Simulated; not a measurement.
**Te2Mo (P6_3/mmc): G0W0 under other settings**

Aim: change settings of a G0W0 run on Te2Mo (P6_3/mmc) and see what moves.

Calculated with an electronic-structure code; G0W0 on PBE, plane waves, norm-conserving pseudopotentials.

## Step 1: Set-up

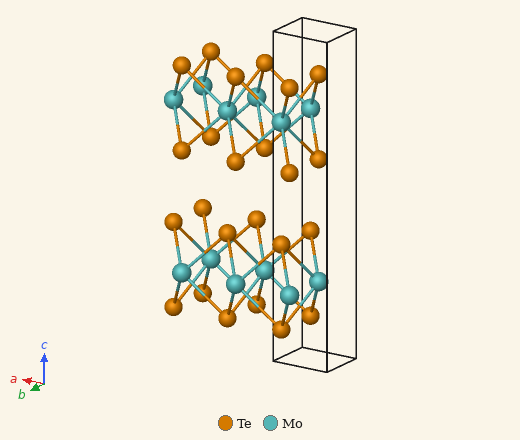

Start, viewed from a free direction; tellurium orange, molybdenum teal. 3×2×1 cells are drawn.

The cell and positions come from the Crystallography Open Database and are kept as given unless a step says otherwise. Spin-orbit coupling is left out unless a step names it.

## Step 2: The base run: 6×6×2 mesh, 340 empty bands, screening to 100 eV, norm-conserving files

Now the one-shot GW correction: screening in the RPA, then the self-energy of the levels asked for. This step takes norm-conserving files.

Contents of input.yaml:

```yaml
crystal:
  lattice:
    - [3.5182, 0.0, 0.0]
    - [-1.7591, 3.0468505756, 0.0]
    - [0.0, 0.0, 13.9736]
  atoms:
    - { symbol: Te, position: [0.3333333333, 0.6666666667, 0.621] }
    - { symbol: Te, position: [0.6666666667, 0.3333333333, 0.121] }
    - { symbol: Te, position: [0.3333333333, 0.6666666667, 0.879] }
    - { symbol: Te, position: [0.6666666667, 0.3333333333, 0.379] }
    - { symbol: Mo, position: [0.3333333333, 0.6666666667, 0.25] }
    - { symbol: Mo, position: [0.6666666667, 0.3333333333, 0.75] }
kpoints:
  mp_grid: { grid: [6, 6, 2] }
hamiltonian:
  xc: pbe
  pseudopotentials: { kind: nc }
scf:
  occupations: { method: fixed }
gw:
  n_empty_bands: 340
  ecut_chi: 100
  qp_bands: [v2, c2]
  qp_kpoints: band_edges
  screening: { model: contour_deformation }
```

Run with:

```
$ dft run input.yaml --threads 2 --pin off --max-ram 73728MiB --backend cuda --events-out ev --progress --plain --runs-dir out --devices 1 --max-vram 13GiB
```

Numbers of over 12 decimals in the logs are rounded to 6 here.

The program printed:

```text
GPUs: using 1 of 1 available (devices: 1).
Engine: dft, x86_64-unknown-linux-gnu
Pseudopotentials: kind: nc
Pseudopotential: Te, nc, valence charge 16, recommended cutoff 1120 eV (normal), Te.nc.paw (PseudoDojo's, or run here from an input of PseudoDojo's: the run reads no file of this project's for it)
Pseudopotential: Mo, nc, valence charge 14, recommended cutoff 1088.45545 eV (normal), Mo.nc.paw
Functional definition: PBE
  parameter kappa = 0.804
  parameter beta = 0.066725
  exchange = pbe_x(kappa = kappa, mu = beta*pi^2/3)
  correlation = pbe_c(beta = beta)
device memory: the entry about to start is reckoned to put 3.8 GiB on a device that reports 58.9 GiB free (of which the cap on the GPU budget leaves the run 13.0 GiB)
GPU FFT provider: cuFFT
GPU libraries: cuBLAS 13.8.2, cuFFT 12.4.0, cuSOLVER 12.3.4
Crystal: 6 atoms, lattice volume = 149.789 Å³
Basis set: ecut = 1120 eV, 12821 PW (Γ)
Bands: 56, of which v1, the nominal top of the filled ones, is band 46 counted from 1 (45 counted from 0)
Symmetry: 24 space group operations
Space group: P63/mmc (ITA 194), of the structure as read, at distance tolerance 5.3e-5 Å
k-points: 14 of 72
Non-local potential: Te, projectors of the file, l = 0: 3, l = 1: 2, l = 2: 2, l = 3: 2
Non-local potential: Mo, projectors of the file, l = 0: 2, l = 1: 2, l = 2: 2, l = 3: 1
Initial density: superposition of atomic densities (chi_scale 0.1, normalization cell, long waves kept (reshape's long-wave potential 0.01 eV rms))
Initial wavefunctions: pseudopotential atomic-orbital guess
GPU buffer pool allocated for 256000 grid points (all kernels)
GPU transforms: local potential and band sums: pruned to the plane-wave sphere, on 40×40×160
Functional: x = pbe(κ = 0.804, μ = 0.219515), c = pbe(β = 0.066725)
SCF iter   1: F=—  HF=-15232.094705 eV  |F-HF|=—  |Δ(HF+E_count)|=         —  Δρ=5.54e-2  dr2=6.34e0  ethr=3.10e-3  ⟨swp⟩=5.1  Hψ=2505  notcnv=0  defer=94
preconditioner: auto → Resta (q_TF=auto, 2.515 Å⁻¹)  ε∞=6.4  [insulator: Δε(μ)=0.754 eV  Ē_g=7.836 eV  n_scr=52 (ndim 8)  ℏωp=18.2 eV  f_vac=0.008  ε∞_Penn≈6.4]
SCF iter   2: F=—  HF=-15231.021639 eV  |F-HF|=—  |Δ(HF+E_count)|=    1.07e0  Δρ=2.17e-2  dr2=2.56e0  ethr=3.10e-3  ⟨swp⟩=3.0  Hψ=1405  notcnv=0  defer=64
SCF iter   3: F=—  HF=-15230.750155 eV  |F-HF|=—  |Δ(HF+E_count)|=   2.71e-1  Δρ=1.41e-2  dr2=4.18e-1  ethr=2.78e-3  ⟨swp⟩=1.9  Hψ=849  notcnv=0  defer=101
SCF iter   4: F=—  HF=-15230.649660 eV  |F-HF|=—  |Δ(HF+E_count)|=   1.00e-1  Δρ=2.22e-3  dr2=6.73e-3  ethr=4.54e-4  ⟨swp⟩=3.0  Hψ=1083  notcnv=0  defer=108
SCF iter   5: F=—  HF=-15230.651238 eV  |F-HF|=—  |Δ(HF+E_count)|=   1.58e-3  Δρ=1.04e-3  dr2=1.50e-3  ethr=7.32e-6  ⟨swp⟩=2.0  Hψ=1456  notcnv=0  defer=110
[...]
Internal energy: -15230.651256 eV  (E = F + TS)
E sigma→0 (E₀):  -15230.651256 eV
Fermi energy:    12.782871 eV
--- Per-component energies (eV) ---
  E_band       = -1117.850044
  E_kinetic    = 7422.595515
  E_local      = -11136.811745  (includes V_loc(G=0)·N_el)
  E_nonlocal   = -2745.515675
  E_hartree    = 3784.310190
  E_xc         = -3238.607925
  E_vxc        = -2226.738934  (∫ρ·V_xc dr)
  E_ewald      = -9316.621616
  E_smearing   = -0.000000  (= −TS)
  E_closure    = 0.000000  (closes the sum)
  Σ components = -15230.651256   (vs F -15230.651256, Δ=0.00e0)
--- Band table (eV; the first three rows and the last of 14) ---
  k-point 0: bands = [... 42 lower, 11.7628, 11.7628, 12.4611, 12.7829, 15.6762, 15.6762, 15.8086, 15.8086, ... 6 higher]
  k-point 1: bands = [... 42 lower, 11.7452, 11.7452, 12.7018, 12.7018, 15.7138, 15.7138, 15.7138, 15.7138, ... 6 higher]
  k-point 2: bands = [... 42 lower, 11.5519, 11.7888, 12.3375, 12.5045, 14.5791, 14.8449, 14.8734, 15.1116, ... 6 higher]
  k-point 13: bands = [... 42 lower, 10.7946, 10.7946, 12.5679, 12.5679, 13.7559, 13.7559, 14.4069, 14.4069, ... 6 higher]
--- G₀W₀: contour deformation, 7 samples at zero and on the imaginary axis and 1 off it, 72 q-points, 340 empty bands' worth ---
  eigenvalues of the whole cell's RPA ε∞ on this k-mesh (on a slab, of 1 + 4πα/V) = 10.7467, 19.8313, 19.8313; static W/v taken at q = 0 is 0.053470
  gw.qp_kpoints: band_edges: 13 of 14 stored k-points solved, in 1 pass; an edge of the gap read off the rows below is read off those points alone
    valence top: of the k-points left out ik 5 came nearest to being solved in a further pass, in band 46 (counted from 1, as in the quasiparticle table): it holds the edge there only if its correction is more favourable than any solved in that band by at least 0.787 eV; those differ by 0.447 eV
    conduction bottom: of the k-points left out ik 5 came nearest to being solved in a further pass, in band 47 (counted from 1, as in the quasiparticle table): it holds the edge there only if its correction is more favourable than any solved in that band by at least 0.511 eV; those differ by 0.264 eV
    ik  band        ε_KS         Σx   Σc(E_QP)       V_xc       Z   E_QP_lin       E_QP  E_QP is
     0    45     12.4611   -16.2020     1.1981   -14.6891  0.7663    12.1445    12.1464  root
     0    46     12.7829   -18.8110     0.4145   -18.5108  0.7263    12.8970    12.8972  root
     0    47     15.6762   -12.6045    -3.9715   -16.8123  0.7300    15.9141    15.9124  root
     0    48     15.6762   -12.6045    -3.9715   -16.8123  0.7300    15.9141    15.9124  root
     1    45     12.7018   -18.1943     0.6171   -17.5968  0.7350    12.7214    12.7214  root
     1    46     12.7018   -18.1943     0.6171   -17.5968  0.7350    12.7214    12.7214  root
     1    47     15.7138   -12.5783    -3.9974   -16.8036  0.7278    15.9434    15.9418  root
     1    48     15.7138   -12.5783    -3.9974   -16.8036  0.7278    15.9434    15.9418  root
[...]
13    45     12.5679   -18.0577     0.3396   -17.8465  0.7184    12.6960    12.6963  root
    13    46     12.5679   -18.0577     0.3396   -17.8465  0.7184    12.6960    12.6963  root
    13    47     13.7559   -15.3313    -3.8819   -19.6369  0.7108    14.1838    14.1796  root
    13    48     13.7559   -15.3313    -3.8819   -19.6369  0.7108    14.1838    14.1796  root
[key lines of the parts left out:]
SCF converged after 9 iterations
Free energy (F): -15230.651256 eV
```

Wall time 1.8 min (1 × NVIDIA H100 80GB HBM3 (shared by 6 runs) with 2 threads of AMD EPYC 7R13 (Zen 3), shared host); peak memory 2.8 GiB.

In the SCF lines HF is the Harris–Foulkes energy and dr2 the Hartree energy of the density residual, in eV; the loop may stop once dr2 is under the threshold and the program's other checks hold. Hψ counts applications of the Hamiltonian.

Numbers from this step:

| Quantity | Value |
| --- | --- |
| bands summed | 386 |
| RPA ε∞ on this mesh (eigenvalues) | 10.75, 19.83, 19.83 |
| plane waves in the screening matrix | 329 |
| q-points in the mesh | 72 |
| G0W0 gap on the mesh | 0.9770 eV |
| k of the valence top | 0, 0, 0 |
| k of the conduction bottom | 0.1667, 0.1667, 0 |
| starting gap on the mesh | 0.8202 eV |
| Z at the valence top | 0.7263 |
| Z at the conduction bottom | 0.7386 |
| least direct G0W0 gap on the computed points | 1.307 eV |

The gap on the mesh goes from 0.82 eV to 0.98 eV, a correction of +0.16 eV. Between the two edge states, bare exchange in place of the xc potential would open the gap by 4.04 eV, and correlation takes back 3.88 eV.

## Step 3: Variant: static remainder

Changes to input.yaml since step 2:

```diff
@@ -20,3 +20,3 @@
 gw:
-  n_empty_bands: 340
+  n_empty_bands: 158
   ecut_chi: 100
@@ -25 +25,2 @@
   screening: { model: contour_deformation }
+  static_remainder: true
```

The program printed:

```text
Warning: gw takes pair_densities: pseudo, which can misplace gaps by tens of per cent, since gw.static_remainder lacks the terms of the atoms
GPUs: using 1 of 1 available (devices: 1).
[...]
GPU FFT provider: cuFFT
GPU libraries: cuBLAS 13.8.2, cuFFT 12.4.0, cuSOLVER 12.3.4
Crystal: 6 atoms, lattice volume = 149.789 Å³
Basis set: ecut = 1120 eV, 12821 PW (Γ)
Bands: 56, of which v1, the nominal top of the filled ones, is band 46 counted from 1 (45 counted from 0)
[... 1 set-up line as in the run before ...]
[...]
k-points: 14 of 72
[...]
GPU buffer pool allocated for 256000 grid points (all kernels)
[...]
SCF iter   1: F=—  HF=-15232.094705 eV  |F-HF|=—  |Δ(HF+E_count)|=         —  Δρ=5.54e-2  dr2=6.34e0  ethr=3.10e-3  ⟨swp⟩=5.1  Hψ=2505  notcnv=0  defer=94
[...]
SCF iter   9: F=-15230.651256 eV  HF=-15230.651256 eV  |F-HF|=1.00e-7  |Δ(HF+E_count)|=   2.08e-6  Δρ=7.71e-6  dr2=8.79e-8  ethr=1.09e-10  ⟨swp⟩=11.3  Hψ=3990  notcnv=0
SCF 1 converged in 9 iterations: F = -15230.651256 eV  dr2 = 8.79e-8
[...]
NSCF: frozen V_eff on 14 k-points
[...]
G₀W₀ screening: q 1/14
[... further progress lines ...]
SCF converged after 9 iterations
Free energy (F): -15230.651256 eV
[...]
Internal energy: -15230.651256 eV  (E = F + TS)
E sigma→0 (E₀):  -15230.651256 eV
Fermi energy:    12.782871 eV
[...]
--- Band table (eV; the first three rows and the last of 14) ---
  k-point 0: bands = [... 42 lower, 11.7628, 11.7628, 12.4611, 12.7829, 15.6762, 15.6762, 15.8086, 15.8086, ... 6 higher]
  k-point 1: bands = [... 42 lower, 11.7452, 11.7452, 12.7018, 12.7018, 15.7138, 15.7138, 15.7138, 15.7138, ... 6 higher]
  k-point 2: bands = [... 42 lower, 11.5519, 11.7888, 12.3375, 12.5045, 14.5791, 14.8449, 14.8734, 15.1116, ... 6 higher]
  k-point 13: bands = [... 42 lower, 10.7946, 10.7946, 12.5679, 12.5679, 13.7559, 13.7559, 14.4069, 14.4069, ... 6 higher]
[...]
static-remainder magnitude (band-truncation diagnostic): 1.3293 eV
[...]
0    45     12.4611   -15.1724     1.6645   -12.6115  0.7664    11.5416    11.5648  root
     0    46     12.7829   -16.7015     0.3925   -15.9918  0.7267    12.4641    12.4656  root
     0    47     15.6762   -11.0161    -3.5990   -14.1848  0.7297    15.2514    15.2458  root
     0    48     15.6762   -11.0161    -3.5990   -14.1848  0.7297    15.2514    15.2458  root
     1    45     12.7018   -16.3416     0.7043   -15.1948  0.7353    12.2558    12.2593  root
     1    46     12.7018   -16.3416     0.7043   -15.1948  0.7353    12.2558    12.2593  root
     1    47     15.7138   -10.9870    -3.6202   -14.1681  0.7275    15.2804    15.2747  root
     1    48     15.7138   -10.9870    -3.6202   -14.1681  0.7275    15.2804    15.2747  root
[...]
13    45     12.5679   -16.0553     0.2629   -15.5649  0.7186    12.3394    12.3403  root
    13    46     12.5679   -16.0553     0.2629   -15.5649  0.7186    12.3394    12.3403  root
    13    47     13.7559   -12.8630    -4.0254   -16.9253  0.7111    13.7929    13.7928  root
    13    48     13.7559   -12.8630    -4.0254   -16.9253  0.7111    13.7929    13.7928  root
```

The job ended after 38 s (1 × NVIDIA H100 80GB HBM3 (shared by 6 runs) with 2 threads; peak memory 2 GiB; 59 s of CPU time).

Against the base:

```csv
setting,base,variant
empty bands,340,158
static remainder,-,true
```

```
                                    quantity  variant   base
                    starting gap on the mesh    0.820  0.820
                        G0W0 gap on the mesh    1.010  0.977
least direct G0W0 gap on the computed points    1.314  1.307
                        Z at the valence top    0.718  0.726
                  Z at the conduction bottom    0.739  0.739
```

## Step 4: Outcome

```yaml
base: 0.98 eV, 1.8 min
static_remainder: 1.01 eV, 38 s
```

What this shows: Static remainder: the gap moves by +0.03 eV and the time by a factor of 0.35; such settings are too crude to quote. The variant differs from the base in empty bands and static remainder together, so the change can't be laid to one of them. This option needs pseudo pair densities, which the log warns can misplace gaps. All runs here use a coarse mesh and modest cutoffs; they test settings and are not final values. The 6×6×2 mesh is coarse for this cell (its supercell is 21 Å along the shortest edge). The RPA ε∞ on it, from the PBE start, is 10.75 and 19.83; such meshes misread the long-range screening, most where the gap is narrow. The many-body steps are scalar-relativistic: spin-orbit coupling is not in them.

[Paths, hosts, dates, memory and timing lines, banners, echoed tables and standing remarks are left out of the program output.]

[Logs are printed without paths, hosts, clocks, repeated set-up lines and the standing remarks that a program may print on its own settings, such as how far it seeks lower states.]

[Runs of the session that timed out or met a known fault of the program may be left out.]

[Cells called generated may have been cut or substituted from an entry of the Crystallography Open Database or the Materials Project.]

[Hosts, paths, dates, database ids (printed as entryN), source tags and the programs' standing remarks are cut or masked in the printed files.]
